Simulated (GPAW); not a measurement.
# Optical response of CdO (Monteponite)

Aim: the dielectric function of CdO (Monteponite), and the optical constants that follow from it.

Method: DFT, PBE, plane-wave PAW (GPAW data sets), scalar-relativistic, RPA, optical limit, in GPAW 26.7.0.

### 1. The structure

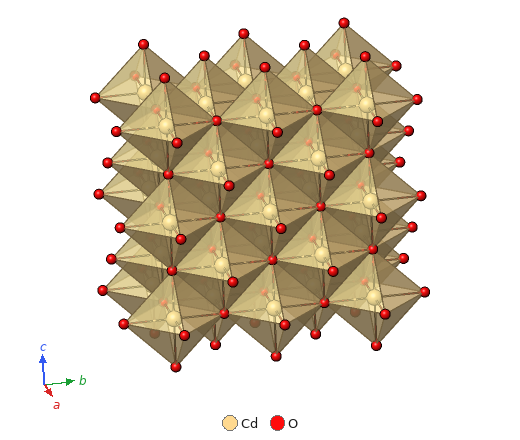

Start, viewed slightly off an axis; cadmium orange, oxygen red. 1×2×2 cells are drawn. This picture shows the conventional cell, with its axes. Some periodic images of atoms are drawn too.

As a file:

```cif
data_structure
_symmetry_space_group_name_H-M 'Fm-3m'
_symmetry_Int_Tables_number 225
_cell_length_a 4.6990
_cell_length_b 4.6990
_cell_length_c 4.6990
_cell_angle_alpha 90.000
_cell_angle_beta 90.000
_cell_angle_gamma 90.000
_cell_volume 103.76
loop_
_atom_site_label
_atom_site_type_symbol
_atom_site_symmetry_multiplicity
_atom_site_Wyckoff_symbol
_atom_site_fract_x
_atom_site_fract_y
_atom_site_fract_z
_atom_site_occupancy
Cd1 Cd 4 a 0.00000 0.00000 0.00000 1
O1 O 4 b 0.50000 0.00000 0.00000 1
```

### 2. Ground state

The self-consistent density comes first; it also tells whether there is a gap, which decides the occupations and the need for a Drude term.

This step: DFT, PBE, plane-wave PAW (GPAW data sets), scalar-relativistic, ground state (GPAW 26.7.0).

Input file gs.py:

```python
from ase import Atoms
from ase.dft.bandgap import bandgap
from gpaw import GPAW, PW, FermiDirac

atoms = Atoms(['Cd', 'O'],
              cell=[[0.000000000000, 2.349500000000, 2.349500000000],
                    [2.349500000000, 0.000000000000, 2.349500000000],
                    [2.349500000000, 2.349500000000, 0.000000000000]],
              scaled_positions=[[0.000000000000, 0.000000000000, 0.000000000000],
                                [0.500000000000, 0.500000000000, 0.500000000000]],
              pbc=[True, True, True])
atoms.calc = GPAW(mode=PW(500), xc='PBE', kpts={'size': (8, 8, 8), 'gamma': True},
                  occupations=FermiDirac(0.05), maxiter=150, txt='gs.txt')
print('energy (eV)', atoms.get_potential_energy())
print('Fermi level (eV)', atoms.calc.get_fermi_level())
print('valence electrons', atoms.calc.get_number_of_electrons())
print('gap (eV)', bandgap(atoms.calc, output=None)[0])
print('direct gap (eV)', bandgap(atoms.calc, direct=True, output=None)[0])
atoms.calc.write('gs.gpw')
```

Command:

```
$ OMP_NUM_THREADS=1 python gs.py
```

Numbers of over 12 decimals in the logs are rounded to 6 here.

What it wrote:

```text
__  _  _
 | _ |_)|_||  |
 |__||  | ||/\| - 26.7.0

Versions:
  Python: 3.12.14
  ASE:    3.29.0
  Numpy:  2.5.5
  Scipy:  1.18.1
  Libxc:  7.0.0

Input parameters:
  mode=PW(ecut=500.0),
  kpts=MonkhorstPack(size=(8, 8, 8), gamma=True),
  maxiter=150,
  occupations=Occupations(name='fermi-dirac', width=0.05, fixmagmom=False),
  xc=XC(name='PBE')

Diagonalizing LCAO Hamiltonian
Converting LCAO to pw mode

               O

       Cd

Atoms  # Å, Bohr magnetons
|   | symbol |        x |        y |        z |    initial magnetic moments |
| 0 |     Cd | 0.000000 | 0.000000 | 0.000000 | ( 0.0000,  0.0000,  0.0000) |
| 1 |      O | 2.349500 | 2.349500 | 2.349500 | ( 0.0000,  0.0000,  0.0000) |

Unit cell  # Å
| periodic |        x |        y |        z |  lengths |    angles |
|      yes | 0.000000 | 2.349500 | 2.349500 | 3.322695 | 60.000000 |
|      yes | 2.349500 | 0.000000 | 2.349500 | 3.322695 | 60.000000 |
|      yes | 2.349500 | 2.349500 | 0.000000 | 3.322695 | 60.000000 |

Number of symmetries: 48
Symmetry operations  # r_c * U_cc + t_c -> r_c
|    | kind |            matrix            |
|  0 |  σ   |  1, 0, 0,  1, 0,-1,  1,-1, 0 |
|  1 |  C2  |  1, 0, 0,  1,-1, 0,  1, 0,-1 |
|  2 |  E   |  1, 0, 0,  0, 1, 0,  0, 0, 1 |
|  3 |  σ   |  1, 0, 0,  0, 0, 1,  0, 1, 0 |
|  4 |  C4  |  1, 0,-1,  1, 0, 0,  1,-1, 0 |
|  5 |  S6  |  1, 0,-1,  1,-1, 0,  1, 0, 0 |
|  6 |  σ   |  1, 0,-1,  0, 1,-1,  0, 0,-1 |
|  7 |  C3  |  1, 0,-1,  0, 0,-1,  0, 1,-1 |
|  8 |  S6  |  1,-1, 0,  1, 0, 0,  1, 0,-1 |
|  9 |  C4  |  1,-1, 0,  1, 0,-1,  1, 0, 0 |
| 10 |  C3  |  1,-1, 0,  0,-1, 1,  0,-1, 0 |
| 11 |  σ   |  1,-1, 0,  0,-1, 0,  0,-1, 1 |
| 12 |  σ   |  0, 1, 0,  1, 0, 0,  0, 0, 1 |
| 13 |  C4  |  0, 1, 0,  0, 1,-1, -1, 1, 0 |
| 14 |  C3  |  0, 1, 0,  0, 0, 1,  1, 0, 0 |
| 15 |  S6  |  0, 1, 0, -1, 1, 0,  0, 1,-1 |
| 16 |  C2  |  0, 1,-1,  1, 0,-1,  0, 0,-1 |
| 17 |  σ   |  0, 1,-1,  0, 1, 0, -1, 1, 0 |
| 18 |  S4  |  0, 1,-1,  0, 0,-1,  1, 0,-1 |
| 19 |  C4  |  0, 1,-1, -1, 1, 0,  0, 1, 0 |
| 20 |  C3  |  0, 0, 1,  1, 0, 0,  0, 1, 0 |
| 21 |  σ   |  0, 0, 1,  0, 1, 0,  1, 0, 0 |
| 22 |  S6  |  0, 0, 1,  0,-1, 1, -1, 0, 1 |
| 23 |  C4  |  0, 0, 1, -1, 0, 1,  0,-1, 1 |
| 24 |  S4  |  0, 0,-1,  1, 0,-1,  0, 1,-1 |
| 25 |  C3  |  0, 0,-1,  0, 1,-1,  1, 0,-1 |
| 26 |  C2  |  0, 0,-1,  0,-1, 0, -1, 0, 0 |
| 27 |  S6  |  0, 0,-1, -1, 0, 0,  0,-1, 0 |
| 28 |  S4  |  0,-1, 1,  1,-1, 0,  0,-1, 0 |
| 29 |  C4  |  0,-1, 1,  0, 0, 1, -1, 0, 1 |
| 30 |  C2  |  0,-1, 1,  0,-1, 0,  1,-1, 0 |
| 31 |  σ   |  0,-1, 1, -1, 0, 1,  0, 0, 1 |
| 32 |  C3  |  0,-1, 0,  1,-1, 0,  0,-1, 1 |
| 33 |  S6  |  0,-1, 0,  0, 0,-1, -1, 0, 0 |
| 34 |  S4  |  0,-1, 0,  0,-1, 1,  1,-1, 0 |
| 35 |  C2  |  0,-1, 0, -1, 0, 0,  0, 0,-1 |
| 36 |  C2  | -1, 1, 0,  0, 1, 0,  0, 1,-1 |
| 37 |  S6  | -1, 1, 0,  0, 1,-1,  0, 1, 0 |
| 38 |  S4  | -1, 1, 0, -1, 0, 1, -1, 0, 0 |
| 39 |  C3  | -1, 1, 0, -1, 0, 0, -1, 0, 1 |
| 40 |  S6  | -1, 0, 1,  0, 0, 1,  0,-1, 1 |
| 41 |  C2  | -1, 0, 1,  0,-1, 1,  0, 0, 1 |
| 42 |  C3  | -1, 0, 1, -1, 1, 0, -1, 0, 0 |
| 43 |  S4  | -1, 0, 1, -1, 0, 0, -1, 1, 0 |
| 44 |  C2  | -1, 0, 0,  0, 0,-1,  0,-1, 0 |
| 45 |  i   | -1, 0, 0,  0,-1, 0,  0, 0,-1 |
| 46 |  σ   | -1, 0, 0, -1, 1, 0, -1, 0, 1 |
| 47 |  C2  | -1, 0, 0, -1, 0, 1, -1, 1, 0 |

BZ-sampling:
  Number of BZ points: 512
  Number of IBZ points: 29

  Monkhorst-Pack size: [8, 8, 8]
  Monkhorst-Pack shift: [0.0625, 0.0625, 0.0625]

K-points  # in reciprocal-cell coordinates
|     |                                coordinates |     weight |
|   0 | (  0.00000000,   0.00000000,   0.00000000) | 0.00195312 |
|   1 | (  0.12500000,   0.12500000,   0.00000000) | 0.01171875 |
|   2 | (  0.12500000,   0.12500000,   0.12500000) | 0.01562500 |
|   3 | (  0.25000000,   0.12500000,   0.12500000) | 0.02343750 |
|   4 | (  0.25000000,   0.25000000,   0.00000000) | 0.01171875 |
|   5 | (  0.25000000,   0.25000000,   0.12500000) | 0.04687500 |
|   6 | (  0.25000000,   0.25000000,   0.25000000) | 0.01562500 |
|   7 | (  0.37500000,   0.25000000,  -0.37500000) | 0.04687500 |
|   8 | (  0.37500000,   0.25000000,   0.12500000) | 0.04687500 |
|   9 | (  0.37500000,   0.25000000,   0.25000000) | 0.04687500 |
| ... |                                            |            |
|  28 | (  0.50000000,   0.50000000,   0.50000000) | 0.00781250 |

Plane wave coefficients: 684
Cutoff: 500.0 eV

Spin-components: 1 (collinear spins)
Bands:           13
Projectors:      11
Spin-degeneracy: 2
Datatype:        complex128

Parallelization:
  kpt:    1
  domain: 1
  band:   1

Density:
  Valence electrons: 18.0
  Components: 1
  Grid points: [18 18 18]
  Charge: 0.0  # |e|

Potential:
  Grid points: [18 18 18]

species:
  Cd:
    name:    Cadmium
    id:
    Z:       48.0
    valence: 12
    core:    36
    charge:  0.0  # [|e|]
    compensation charges:
      type: gauss
      rc: 0.38  # [Å]
      lmax: 2
    cutoffs:
      filter: 2.12  # [Å]
      core: 2.62  # [Å]
    projectors
    | kind |    occ | energy [eV] | rcut [Å] |
    |   5s |  2.000 |      -5.655 |    1.191 |
    |   5p |  0.000 |      -1.186 |    1.228 |
    |   4d | 10.000 |     -11.739 |    1.164 |
    |    s |        |      21.556 |    1.191 |
    |    p |        |      26.026 |    1.228 |
    |    d |        |      15.473 |    1.164 |

    Using partial waves for Cd as LCAO basis

  O:
    name:    Oxygen
    id:
    Z:       8.0
    valence: 6
    core:    2
    charge:  0.0  # [|e|]
    compensation charges:
      type: gauss
      rc: 0.21  # [Å]
      lmax: 2
    cutoffs:
      filter: 1.17  # [Å]
      core: 0.83  # [Å]
    projectors
    | kind |    occ | energy [eV] | rcut [Å] |
    |   2s |  2.000 |     -23.961 |    0.688 |
    |   2p |  4.000 |      -9.029 |    0.598 |
    |    s |        |       3.251 |    0.688 |
    |    p |        |      18.182 |    0.598 |
    |    d |        |       0.000 |    0.619 |

    Using partial waves for O as LCAO basis

Reference energy: -154213.970638  # eV

eigensolver:
  PPCG
  Converge bands: occupied
  niter=2

density mixing:
  MSR1-Mixer
  Pratt-step length: 0.05
  Maximum mixing coefficient: 0.75
  Old densities: 10
  SVD Regularization: 0.005
  Good broyden scale: 1.0
  Trust region scale: 1.0
  Backstep threshold: 4.0
  History deletion threshold: 6.0
  Fourier metric: weight=20.0, sigma=0.015

occupation numbers:
  Fermi-Dirac:
    width: 0.0500  # eV

poisson solver:
  ecut: 4000.0  # eV

xc functional:
  name: PBE with 2 nearest neighbor stencil

convergence criteria:
- Maximum [total energy] change in last 3 cyles: 0.0005 eV / valence electron
- Maximum integral of absolute [dens]ity change: 0.0001 electrons / valence electron
- Maximum integral of absolute [eigenst]ate change: 4e-08 eV^2 / valence electron
maximum number of iterations: 150

SCF iterations
|iter     |      energy | eigst |  dens |
|iter:   1||   -9.373684 | -0.61 |       |
|iter:   2||   -8.875461 | -1.94 | -0.96 |
|iter:   3||   -7.741592 | -0.75 | -1.01 |
|iter:   4||   -7.725893 | -3.20 | -1.52 |
|iter:   5||   -7.719970 | -3.40 | -1.76 |
|iter:   6||   -7.720057c| -5.04 | -2.96 |
|iter:   7||   -7.720079c| -6.29 | -3.32 |
|iter:   8||   -7.720079c| -8.00c| -4.36c|

Converged in 8 steps
SCF loop duration: 4.147 s (0.518 s/step)
Energy contributions relative to reference atoms: (reference = -154213.970638)

Energy contributions:
  Kinetic:          26.274572
  Coulomb:         -22.495867
  Zero:              0.026462
  External:          0.000000
  Xc:              -11.524788
  Entropy:          -0.000916
  Spinorbit:         0.000000
  ----------------------------
  Free energy:      -7.720537
  Extrapolated:     -7.720079

dipole moment: (-15.258581, -15.258581, -15.258581)  # |e|*Ang

Fermi level: 6.567
Eigenvalues  # (at kpt = [0.000, 0.000, 0.000])
| band index |      eig [eV] | occ [0-2] |
|          0 |       -11.014 |     2.000 |
|        ... |               |           |
|          2 |        -0.238 |     2.000 |
|          3 |        -0.238 |     2.000 |
|          4 |         0.059 |     2.000 |
|          5 |         0.059 |     2.000 |
|          6 |         5.025 |     2.000 |
|          7 |         5.026 |     2.000 |
|          8 |         5.026 |     2.000 |
|          9 |         5.961 |     2.000 |
|         10 |        23.422 |     0.000 |
|         11 |        23.423 |     0.000 |
|         12 |        23.423 |     0.000 |

No gap
No difference between direct/indirect transitions

--- standard output ---
energy (eV) -7.720079
Fermi level (eV) 6.566872
valence electrons 18.0
gap (eV) 0.0
direct gap (eV) 0.0
```

The job ended after 5.6 s (1 thread of Arm Neoverse V2, shared host; peak memory 0.13 GiB).

Numbers from this step:

* energy: -7.720 eV
* Fermi energy: 6.567 eV
* electrons: 18

There are states at the Fermi level within the smearing, so the occupations stay smeared and the carriers get a Drude term.

### 3. Bands for the response

At the fixed density, many empty bands are solved on the mesh of the response, since the spectrum sums over them.

This step: DFT, PBE, plane-wave PAW (GPAW data sets), scalar-relativistic, bands at fixed density (GPAW 26.7.0).

Input file nscf.py:

```python
from ase.dft.bandgap import bandgap
from gpaw import GPAW, FermiDirac

calc = GPAW('gs.gpw').fixed_density(kpts={'size': (13, 13, 13), 'gamma': True}, nbands=30, convergence={'bands': 24},
                                    occupations=FermiDirac(0.05), txt='nscf.txt')
print('gap (eV)', bandgap(calc, output=None)[0])
print('direct gap (eV)', bandgap(calc, direct=True, output=None)[0])
print('top band over the Fermi level (eV)', min(calc.get_eigenvalues(kpt=k)[23] for k in range(len(calc.get_ibz_k_points()))) - calc.get_fermi_level())
calc.write('full.gpw', mode='all')
```

Command:

```
$ OMP_NUM_THREADS=1 python nscf.py
```

What it wrote:

```text
Diagonalizing LCAO Hamiltonian
Converting LCAO to pw mode
convergence criteria:
- Maximum integral of absolute [eigenst]ate change: 4e-08 eV^2 / valence electron
maximum number of iterations: 150

SCF iterations
|iter     |      energy | eigst |  dens |
|iter:   1||             | +3.12 |       |
|iter:   2||             | +1.22 |       |
|iter:   3||             | -0.90 |       |
|iter:   4||             | -2.25 |       |
|iter:   5||             | -3.80 |       |
|iter:   6||             | -4.96 |       |
|iter:   7||             | -6.40 |       |
|iter:   8||             | -7.20 |       |
|iter:   9||             | -7.74c|       |
SCF steps: 9
  __  _  _
 | _ |_)|_||  |
 |__||  | ||/\| - 26.7.0

Versions:
  Python: 3.12.14
  ASE:    3.29.0
  Numpy:  2.5.5
  Scipy:  1.18.1
  Libxc:  7.0.0

Input parameters:
  mode=PW(ecut=500.0),
  convergence={'bands': 24},
  gpts=array([18, 18, 18]),
  kpts=MonkhorstPack(size=(13, 13, 13), gamma=True),
  maxiter=150,
  nbands=30,
  occupations=Occupations(name='fermi-dirac', width=0.05, fixmagmom=False),
  parallel={},
  xc=XC(name='PBE')

--- standard output ---
gap (eV) 0.0
direct gap (eV) 0.0
top band over the Fermi level (eV) 33.741893
```

It took 27 s on 1 thread; peak memory 0.17 GiB.

(Part 1 of 2 ends here.)

[Machine, clock and banner lines and Python warnings are left out of the logs.]

[Logs are printed without paths, hosts, clocks, repeated set-up lines and the standing remarks that a program may print on its own settings, such as how far it seeks lower states.]

[Hosts, paths, dates, database ids (printed as entryN), source tags and the programs' standing remarks are cut or masked in the printed files.]
